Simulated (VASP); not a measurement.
# CsGeCl3: X-ray absorption with a core hole, part 3 of 3

Wanted: the near-edge structure of CsGeCl3. The cell has space group R3m, a computed entry that need not be the common form of this compound. The start is a computed cell from the Materials Project.

VASP 6.6.1, plane waves and PAW; the level of theory is named at each step.

So far. Step 3 (K edge, Wyckoff site Ge a, full hole, excited electron …): The smoothed xx curve reaches a tenth of its top at about 10960 eV.

### 4. K edge, Wyckoff site Ge a, full hole

This step: supercell core-hole method, LDA, full hole; plane waves and PAW (Ge_d, Cs_sv, Ge_d, Cl) (VASP 6.6.1).

One core electron is taken from the first atom, which POSCAR lists as a species of its own, and NELECT stays that of the neutral valence shell, so the cell is charged against a background. NBANDS covers the range above the edge. The first density still holds the charge taken from the core, which is what the BRMIX lines of the log report.

Contents of INCAR:

```
SYSTEM = CsGeCl3
PREC = Accurate
ENCUT = 400
EDIFF = 1E-06
NELM = 100
ISMEAR = 0
SIGMA = 0.05
LREAL = Auto
ALGO = Normal
GGA = CA
LWAVE = .FALSE.
LCHARG = .FALSE.
ICORELEVEL = 2
CLNT = 1
CLN = 1
CLL = 0
CLZ = 1
CH_LSPEC = .TRUE.
CH_NEDOS = 1500
CH_SIGMA = 1
NBANDS = 920
NELECT = 352
```

Contents of POSCAR:

```
CsGeCl3
1.0
    7.6936327814      4.4419209574      6.3566010672
   -7.6936327814      4.4419209574      6.3566010672
    0.0000000000     -8.8838419148      6.3566010672
Ge Cs Ge Cl
1 8 7 24
Direct
    0.2577665750      0.2577665750      0.2577665750
    0.4992016750      0.4992016750      0.4992016750
    0.4992016750      0.4992016750      0.9992016750
    0.4992016750      0.9992016750      0.4992016750
    0.4992016750      0.9992016750      0.9992016750
    0.9992016750      0.4992016750      0.4992016750
    0.9992016750      0.4992016750      0.9992016750
    0.9992016750      0.9992016750      0.4992016750
    0.9992016750      0.9992016750      0.9992016750
    0.2577665750      0.2577665750      0.7577665750
    0.2577665750      0.7577665750      0.2577665750
    0.2577665750      0.7577665750      0.7577665750
    0.7577665750      0.2577665750      0.2577665750
    0.7577665750      0.2577665750      0.7577665750
    0.7577665750      0.7577665750      0.2577665750
    0.7577665750      0.7577665750      0.7577665750
    0.2483563350      0.2483563350      0.4743190850
    0.2483563350      0.2483563350      0.9743190850
    0.2483563350      0.7483563350      0.4743190850
    0.2483563350      0.7483563350      0.9743190850
    0.7483563350      0.2483563350      0.4743190850
    0.7483563350      0.2483563350      0.9743190850
    0.7483563350      0.7483563350      0.4743190850
    0.7483563350      0.7483563350      0.9743190850
    0.2483563350      0.4743190850      0.2483563350
    0.2483563350      0.4743190850      0.7483563350
    0.2483563350      0.9743190850      0.2483563350
    0.2483563350      0.9743190850      0.7483563350
    0.7483563350      0.4743190850      0.2483563350
    0.7483563350      0.4743190850      0.7483563350
    0.7483563350      0.9743190850      0.2483563350
    0.7483563350      0.9743190850      0.7483563350
    0.4743190850      0.2483563350      0.2483563350
    0.4743190850      0.2483563350      0.7483563350
    0.4743190850      0.7483563350      0.2483563350
    0.4743190850      0.7483563350      0.7483563350
    0.9743190850      0.2483563350      0.2483563350
    0.9743190850      0.2483563350      0.7483563350
    0.9743190850      0.7483563350      0.2483563350
    0.9743190850      0.7483563350      0.7483563350
```

Contents of KPOINTS:

```
Automatic mesh
0
Gamma
2 2 2
0 0 0
```

Potentials, in the order of the species: Ge_d, Cs_sv, Ge_d and Cl (PBE family, release 64).

Run with:

```console
> mpirun -np 8 vasp_std
```

Log:

```text
[... set-up lines as in an earlier step ...]
 entering main loop
       N       E                     dE             d eps       ncg     rms          rms(c)
DAV:   1     0.276704608679E+04    0.27670E+04   -0.75267E+04  9088   0.460E+02
DAV:   2     0.161904290356E+03   -0.26051E+04   -0.21056E+04  7360   0.122E+02
DAV:   3    -0.417260653316E+03   -0.57916E+03   -0.54282E+03  8848   0.559E+01
DAV:   4    -0.436965723231E+03   -0.19705E+02   -0.19588E+02  8568   0.102E+01
DAV:   5    -0.437175819278E+03   -0.21010E+00   -0.21003E+00  8856   0.112E+00BRMIX: very serious problems
 the old and the new charge density differ
 old charge density:   353.00000 new  352.00001
    0.216E+01
DAV:   6    -0.433686680341E+03    0.34891E+01   -0.28579E-01 11512   0.171E+00    0.128E+01
DAV:   7    -0.433294183209E+03    0.39250E+00   -0.77357E-01 10080   0.783E-01    0.401E+00
DAV:   8    -0.433239809771E+03    0.54373E-01   -0.16470E-01 10544   0.442E-01    0.798E-01
DAV:   9    -0.433234308727E+03    0.55010E-02   -0.20996E-02  9056   0.128E-01    0.459E-01
DAV:  10    -0.433231451687E+03    0.28570E-02   -0.13180E-03  9088   0.376E-02    0.229E-01
DAV:  11    -0.433229748389E+03    0.17033E-02   -0.27145E-04 10376   0.325E-02    0.619E-02
DAV:  12    -0.433229523220E+03    0.22517E-03   -0.27084E-04  8856   0.131E-02    0.367E-02
DAV:  13    -0.433229367853E+03    0.15537E-03   -0.14483E-05 11808   0.120E-02    0.171E-02
DAV:  14    -0.433229364046E+03    0.38068E-05   -0.38713E-05  9024   0.415E-03    0.153E-02
DAV:  15    -0.433229362835E+03    0.12116E-05   -0.26936E-06  8488   0.122E-03    0.524E-03
DAV:  16    -0.433229362573E+03    0.26210E-06   -0.24074E-07  6824   0.600E-04
   1 F= -.43322936E+03 E0= -.43322936E+03  d E =-.249454E-08
 Starting Core_Hole_Spec
 Ending Core_Hole_Spec
```

The job ended after 12 min (8 MPI ranks of Intel Xeon Platinum 8559C (Emerald Rapids), shared host; peak memory 3.2 GiB).

OUTCAR, selected parts (step 4):

```text
NELECT = 352

 ion  position               nearest neighbor table
   1  0.258  0.258  0.258-  25 2.37  33 2.37  17 2.37
   2  0.499  0.499  0.499-
   3  0.499  0.499  0.999-
   4  0.499  0.999  0.499-
   5  0.499  0.999  0.999-
   6  0.999  0.499  0.499-
   7  0.999  0.499  0.999-
   8  0.999  0.999  0.499-
   9  0.999  0.999  0.999-
  10  0.258  0.258  0.758-  26 2.37  34 2.37  18 2.37
  11  0.258  0.758  0.258-  27 2.37  35 2.37  19 2.37
  12  0.258  0.758  0.758-  28 2.37  36 2.37  20 2.37
  13  0.758  0.258  0.258-  29 2.37  37 2.37  21 2.37
  14  0.758  0.258  0.758-  30 2.37  38 2.37  22 2.37
  15  0.758  0.758  0.258-  31 2.37  39 2.37  23 2.37
  16  0.758  0.758  0.758-  32 2.37  40 2.37  24 2.37
  17  0.248  0.248  0.474-   1 2.37
  18  0.248  0.248  0.974-  10 2.37
  19  0.248  0.748  0.474-  11 2.37
  20  0.248  0.748  0.974-  12 2.37
  21  0.748  0.248  0.474-  13 2.37
  22  0.748  0.248  0.974-  14 2.37
  23  0.748  0.748  0.474-  15 2.37
  24  0.748  0.748  0.974-  16 2.37
  25  0.248  0.474  0.248-   1 2.37
  26  0.248  0.474  0.748-  10 2.37
  27  0.248  0.974  0.248-  11 2.37
  28  0.248  0.974  0.748-  12 2.37
  29  0.748  0.474  0.248-  13 2.37
  30  0.748  0.474  0.748-  14 2.37
  31  0.748  0.974  0.248-  15 2.37
  32  0.748  0.974  0.748-  16 2.37
  33  0.474  0.248  0.248-   1 2.37
  34  0.474  0.248  0.748-  10 2.37
  35  0.474  0.748  0.248-  11 2.37
  36  0.474  0.748  0.748-  12 2.37
  37  0.974  0.248  0.248-  13 2.37
  38  0.974  0.248  0.748-  14 2.37
  39  0.974  0.748  0.248-  15 2.37
  40  0.974  0.748  0.748-  16 2.37

The static configuration has the point symmetry C_3v.

 Found      4 irreducible k-points:

 the core state eigenenergies are
   1-  1s -11418.9132  2s  -1488.5492  2p  -1334.3184  3s   -190.2807  3p   -137.1811

   2-  1s -35783.4160  2s  -5606.8047  2p  -5028.1994  3s  -1160.2047  3p   -974.1057
       3d   -701.2069  4s   -213.3222  4p   -153.8425  4d    -67.3166
   3-  1s -35783.3563  2s  -5606.7449  2p  -5028.1396  3s  -1160.1450  3p   -974.0460
       3d   -701.1472  4s   -213.2625  4p   -153.7828  4d    -67.2569
   4-  1s -35783.3563  2s  -5606.7449  2p  -5028.1396  3s  -1160.1450  3p   -974.0460
       3d   -701.1472  4s   -213.2625  4p   -153.7828  4d    -67.2569
   5-  1s -35783.2848  2s  -5606.6735  2p  -5028.0682  3s  -1160.0737  3p   -973.9746
       3d   -701.0759  4s   -213.1912  4p   -153.7116  4d    -67.1857
   6-  1s -35783.3563  2s  -5606.7449  2p  -5028.1396  3s  -1160.1450  3p   -974.0460
       3d   -701.1472  4s   -213.2625  4p   -153.7828  4d    -67.2569
   7-  1s -35783.2848  2s  -5606.6735  2p  -5028.0682  3s  -1160.0737  3p   -973.9746
       3d   -701.0759  4s   -213.1912  4p   -153.7116  4d    -67.1857
   8-  1s -35783.2848  2s  -5606.6735  2p  -5028.0682  3s  -1160.0737  3p   -973.9746
       3d   -701.0759  4s   -213.1912  4p   -153.7116  4d    -67.1857
   9-  1s -35783.2110  2s  -5606.5998  2p  -5027.9945  3s  -1160.0000  3p   -973.9009
       3d   -701.0022  4s   -213.1177  4p   -153.6380  4d    -67.1122
  10-  1s -10954.0876  2s  -1365.7814  2p  -1192.6635  3s   -162.5590  3p   -109.6863

  11-  1s -10954.0876  2s  -1365.7814  2p  -1192.6635  3s   -162.5590  3p   -109.6863

  12-  1s -10953.6769  2s  -1365.3780  2p  -1192.2596  3s   -162.1569  3p   -109.2845

  13-  1s -10954.0876  2s  -1365.7814  2p  -1192.6635  3s   -162.5590  3p   -109.6863

  14-  1s -10953.6769  2s  -1365.3780  2p  -1192.2596  3s   -162.1569  3p   -109.2845

  15-  1s -10953.6769  2s  -1365.3780  2p  -1192.2596  3s   -162.1569  3p   -109.2845

  16-  1s -10953.5276  2s  -1365.2298  2p  -1192.1112  3s   -162.0089  3p   -109.1366

  17-  1s  -2744.4801  2s   -246.0975  2p   -185.0136
  18-  1s  -2743.4537  2s   -245.1313  2p   -184.0406
  19-  1s  -2743.1388  2s   -244.8190  2p   -183.7281
  20-  1s  -2742.9774  2s   -244.6631  2p   -183.5716
  21-  1s  -2743.1388  2s   -244.8190  2p   -183.7281
  22-  1s  -2742.9774  2s   -244.6631  2p   -183.5716
  23-  1s  -2742.8829  2s   -244.5665  2p   -183.4752
  24-  1s  -2742.8138  2s   -244.4991  2p   -183.4076
  25-  1s  -2744.4801  2s   -246.0975  2p   -185.0136
  26-  1s  -2743.1388  2s   -244.8190  2p   -183.7281
  27-  1s  -2743.4537  2s   -245.1313  2p   -184.0406
  28-  1s  -2742.9774  2s   -244.6631  2p   -183.5716
  29-  1s  -2743.1388  2s   -244.8190  2p   -183.7281
  30-  1s  -2742.8829  2s   -244.5665  2p   -183.4752
  31-  1s  -2742.9774  2s   -244.6631  2p   -183.5716
  32-  1s  -2742.8138  2s   -244.4991  2p   -183.4076
  33-  1s  -2744.4801  2s   -246.0975  2p   -185.0136
  34-  1s  -2743.1388  2s   -244.8190  2p   -183.7281
  35-  1s  -2743.1388  2s   -244.8190  2p   -183.7281
  36-  1s  -2742.8829  2s   -244.5665  2p   -183.4752
  37-  1s  -2743.4537  2s   -245.1313  2p   -184.0406
  38-  1s  -2742.9774  2s   -244.6631  2p   -183.5716
  39-  1s  -2742.9774  2s   -244.6631  2p   -183.5716
  40-  1s  -2742.8138  2s   -244.4991  2p   -183.4076

 E-fermi :   1.3680

 k-point     1 :       0.0000    0.0000    0.0000
  band No.  band energies     occupation
    ...
    172      -0.4292      2.00000
    173       0.1758      2.00000
    174       0.4733      2.00000
    175       0.4733      2.00000
    176       1.1751      2.00000
    177       1.5760      0.00000
    178       1.5794      0.00000
    179       1.5794      0.00000
    180       3.4037      0.00000
    181       3.4091      0.00000
    ...

 k-point     2 :       0.5000   -0.0000   -0.0000
  band No.  band energies     occupation
    ...
    172      -0.2503      2.00000
    173      -0.0661      2.00000
    174       0.0643      2.00000
    175       0.4924      2.00000
    176       0.7945      2.00000
    177       1.5689      0.00000
    178       1.5967      0.00000
    179       2.3799      0.00000
    180       3.4580      0.00000
    181       3.4959      0.00000
    ...

  Total      -25.9973101    -25.9973101    -25.9630417      0.0000000      0.0000000     -0.0000000
  in kB      -31.9565958    -31.9565958    -31.9144722      0.0000000      0.0000000     -0.0000000
  external PRESSURE =     -31.9425546 kB  Pullay stress =       0.0000000 kB

 POSITION                                       TOTAL-FORCE (eV/Angst)
 -----------------------------------------------------------------------------------
      0.00000      0.00000      4.91556        -0.000000     -0.000000      1.449870
      0.00000      0.00000      9.51968        -0.000000     -0.000000      0.217794
      0.00000     -4.44192     12.69798        -0.000000      0.195355      0.034539
     -3.84682      2.22096     12.69798         0.169183     -0.097678      0.034539
     -3.84682     -2.22096     15.87628         0.125482      0.072447     -0.084314
      3.84682      2.22096     12.69798        -0.169183     -0.097678      0.034539
      3.84682     -2.22096     15.87628        -0.125482      0.072447     -0.084314
      0.00000      4.44192     15.87628        -0.000000     -0.144894     -0.084314
      0.00000      0.00000     19.05458        -0.000000     -0.000000     -0.131328
      0.00000     -4.44192      8.09386        -0.000000      0.132007      0.132216
     -3.84682      2.22096      8.09386         0.114321     -0.066003      0.132216
     -3.84682     -2.22096     11.27216         0.027343      0.015786     -0.050065
      3.84682      2.22096      8.09386        -0.114321     -0.066003      0.132216
      3.84682     -2.22096     11.27216        -0.027343      0.015786     -0.050065
      0.00000      4.44192     11.27216        -0.000000     -0.031572     -0.050065
      0.00000      0.00000     14.45046        -0.000000     -0.000000     -0.071676
      0.00000     -2.00742      6.17246        -0.000000      0.931868     -0.647786
      0.00000     -6.44934      9.35076        -0.000000     -0.255634      0.158414
     -3.84682      0.21354      9.35076         0.008475      0.125419     -0.093262
     -3.84682     -4.22838     12.52906         0.009321     -0.091079      0.063855
      3.84682      0.21354      9.35076        -0.008475      0.125419     -0.093262
      3.84682     -4.22838     12.52906        -0.009321     -0.091079      0.063855
      0.00000      2.43450     12.52906        -0.000000      0.013226     -0.010216
      0.00000     -2.00742     15.70736        -0.000000     -0.057087      0.037806
     -1.73847      1.00371      6.17246         0.807021     -0.465934     -0.647786
     -1.73847     -3.43821      9.35076         0.112854     -0.055370     -0.093262
     -5.58529      3.22467      9.35076        -0.221386      0.127817      0.158414
     -5.58529     -1.21725     12.52906        -0.074216      0.053612      0.063855
      2.10834      3.22467      9.35076         0.104379     -0.070049     -0.093262
      2.10834     -1.21725     12.52906         0.011454     -0.006613     -0.010216
     -1.73847      5.44563     12.52906        -0.083537      0.037467      0.063855
     -1.73847      1.00371     15.70736        -0.049439      0.028544      0.037806
      1.73847      1.00371      6.17246        -0.807021     -0.465934     -0.647786
      1.73847     -3.43821      9.35076        -0.112854     -0.055370     -0.093262
     -2.10834      3.22467      9.35076        -0.104379     -0.070049     -0.093262
     -2.10834     -1.21725     12.52906        -0.011454     -0.006613     -0.010216
      5.58529      3.22467      9.35076         0.221386      0.127817      0.158414
      5.58529     -1.21725     12.52906         0.074216      0.053612      0.063855
      1.73847      5.44563     12.52906         0.083537      0.037467      0.063855
      1.73847      1.00371     15.70736         0.049439      0.028544      0.037806
 -----------------------------------------------------------------------------------
    total drift:                               -0.000000     -0.000230     -0.012388

  FREE ENERGIE OF THE ION-ELECTRON SYSTEM (eV)
  ---------------------------------------------------
  free  energy   TOTEN  =      -433.2293625725 eV

  energy  without entropy=     -433.2293625700  energy(sigma->0) =     -433.22936257

[... 7 parts as in an earlier step ...]

[... 2 further parts left out ...]
```

This step gave:

```yaml
free_energy_toten: -433.2294 eV
fermi_energy: 1.368 eV
```

The imaginary dielectric function times 10^5 has structure finer than the step of the table below, so its rows give means over 2.5 eV, whole bins alone (the curve runs from 10957 to 11001 eV). Peaks (eV: height): xx 10961.70: 0.0205, 10975.30: 0.00396; zz 10961.70: 0.0185, 10980.00: 0.00356.

Smoothed further by a Gaussian, to a width of roughly 2 to 2.4 eV in all; heights scale with one over the cell volume; the energy axis is the program's own, and the fall at its high end is where NBANDS ends. The imaginary dielectric function times 10^5 by photon energy; means over each step:

```
photon energy (eV)       xx       zz
           10960.0  0.00681  0.00630
           10962.5   0.0150   0.0135
           10965.0  0.00389  0.00363
           10967.5  0.00174  0.00157
           10970.0  0.00222  0.00236
           10972.5  0.00219  0.00320
           10975.0  0.00363  0.00309
           10977.5  0.00377  0.00325
           10980.0  0.00302  0.00344
           10982.5  0.00261  0.00275
           10985.0  0.00290  0.00266
           10987.5  0.00280  0.00289
           10990.0  0.00265  0.00275
           10992.5  0.00313  0.00326
           10995.0  0.00219  0.00233
           10997.5   5.7e-4   5.1e-4
```

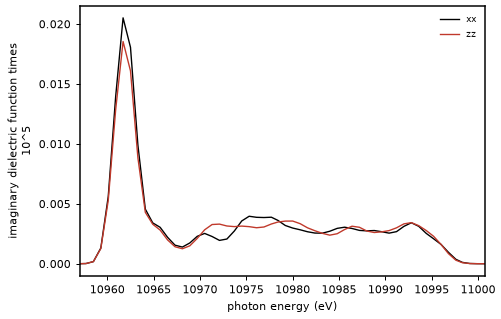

Imaginary dielectric function times 10^5 against photon energy.

The smoothed xx curve reaches a tenth of its top at about 10959 eV.

### 5. Summary

This step: supercell core-hole method, LDA; plane waves and PAW (VASP 6.6.1).

No new run; the numbers come from the runs before.

Core-hole runs:

```
site                              hole  cost (core minutes)
Ge a  full hole, excited electron kept                88.01
Ge a                         full hole                96.95
```

### 6. Outcome

```json
{
 "K edge of Ge a, full hole, excited electron kept": "xx reaches a tenth of its top at 10960.43 eV on the program's axis; share within the next 5 eV of the next 20 eV: 57 %",
 "K edge of Ge a, full hole": "xx reaches a tenth of its top at 10959.44 eV on the program's axis; share within the next 5 eV of the next 20 eV: 58 %"
}
```

**Reading.** The Ge K edge, for light polarised along x, reaches a tenth of its top at 10960.43 eV on the program's axis. That mark passes over any weaker pre-edge, and only dipole transitions enter. The electron from the core stays in the cell and fills some of the lowest empty states. Whether the program still counts those as final states wasn't checked, so features at and just under the onset are in doubt. In the charged run (full hole) weight just under or at the onset may be a state bound to the hole or the highest filled band counted as a final state; this wasn't checked, so onset and share of that run are in doubt. Share of the first 20 eV of absorption that lies within 5 eV of the onset: 58 % with full hole and 57 % with full hole, excited electron kept. One site of the element was run (Wyckoff letter a). With 40 atoms and a 2×2×2 mesh the peak shapes still carry the imprint of the mesh. The fall at the high end is where NBANDS ends. The other core electrons stay frozen, so neither the program's energy axis nor the change of TOTEN is an excitation energy; spectra are aligned at the onset when set beside measurement. Not tabulated here, as repeats of values shown or as unfit to read for their mesh, reference level or band range: gaps (K edge, supercell without a hole); core levels (K edge); pressures of a box with vacuum or a charge (K edge).

[Lines on the potential files, build, host, timing and source positions are cut from VASP's logs without a mark.]

[Logs are printed without paths, hosts, clocks, repeated set-up lines and the standing remarks that a program may print on its own settings, such as how far it seeks lower states.]

[Hosts, paths, dates, database ids (printed as entryN), source tags and the programs' standing remarks are cut or masked in the printed files.]
